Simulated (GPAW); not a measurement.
Two runs on Mg2Si (Fm-3m).

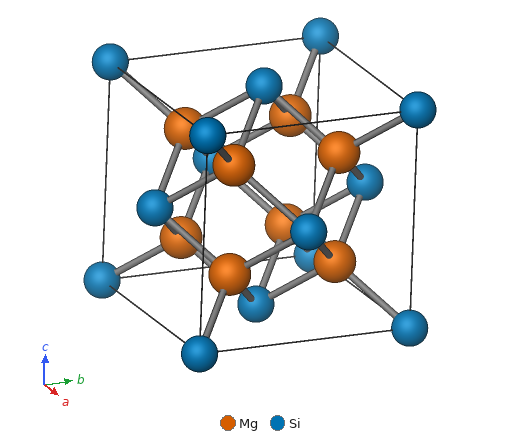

The structure (magnesium orange, silicon blue). Some periodic images of atoms are drawn too.

```xyz
3
Lattice="0.0000 3.1750 3.1750 3.1750 0.0000 3.1750 3.1750 3.1750 0.0000" Properties=species:S:1:pos:R:3 pbc="T T T"
Mg    1.5875    1.5875    1.5875
Mg    4.7625    4.7625    4.7625
Si    0.0000    0.0000    0.0000
```

The cell and positions come from the Crystallography Open Database and are kept as given unless a step says otherwise.

The first (GPAW, G0W0 on PBE, PAW, 4×4×4 mesh, 267 bands, screening to 150 eV, Godby-Needs plasmon pole) moved the gap on the mesh from 0.20 eV to 0.60 eV.

What gap does the second give (GPAW, G0W0 with rALDA vertex on PBE, PAW, 4×4×4 mesh, 124 bands, screening to 90 eV, Godby-Needs plasmon pole)?

0.59 eV, that is −0.01 eV from the first. 

These stock PAW sets were not made for GW.

In the G0W0 with rALDA vertex run levels were corrected at 2 k points alone, so a gap called «on the mesh» is the least over those, and an edge elsewhere would be missed.

Measured cost of this study's runs, whether or not they are used above (GPAW, PBE, Mg2Si, 3 atoms, k-mesh 4×4×4, cutoff 450 eV), all on 8 MPI ranks of Intel Xeon Platinum 8259CL at 2.50GHz (Skylake/Cascade Lake), shared host:

| run | bands | screening cutoff | frequencies | wall time |
| --- | --- | --- | --- | --- |
| states at fixed density | 277 | – | – | 8.8 s |
| GW | 267 | 150 eV | plasmon pole | 9.3 min |
| GW | 124 | 90 eV | plasmon pole | 1.7 min |

Each time is that of one step. Some steps read the files of earlier runs, which need not all be listed here.

[Paths, hosts, dates, memory and timing lines, banners, echoed tables and standing remarks are left out of the program output.]

[Logs are printed without paths, hosts, clocks, repeated set-up lines and the standing remarks that a program may print on its own settings, such as how far it seeks lower states.]

[Runs of the session that timed out or met a known fault of the program may be left out.]

[Hosts, paths, dates, database ids (printed as entryN), source tags and the programs' standing remarks are cut or masked in the printed files.]
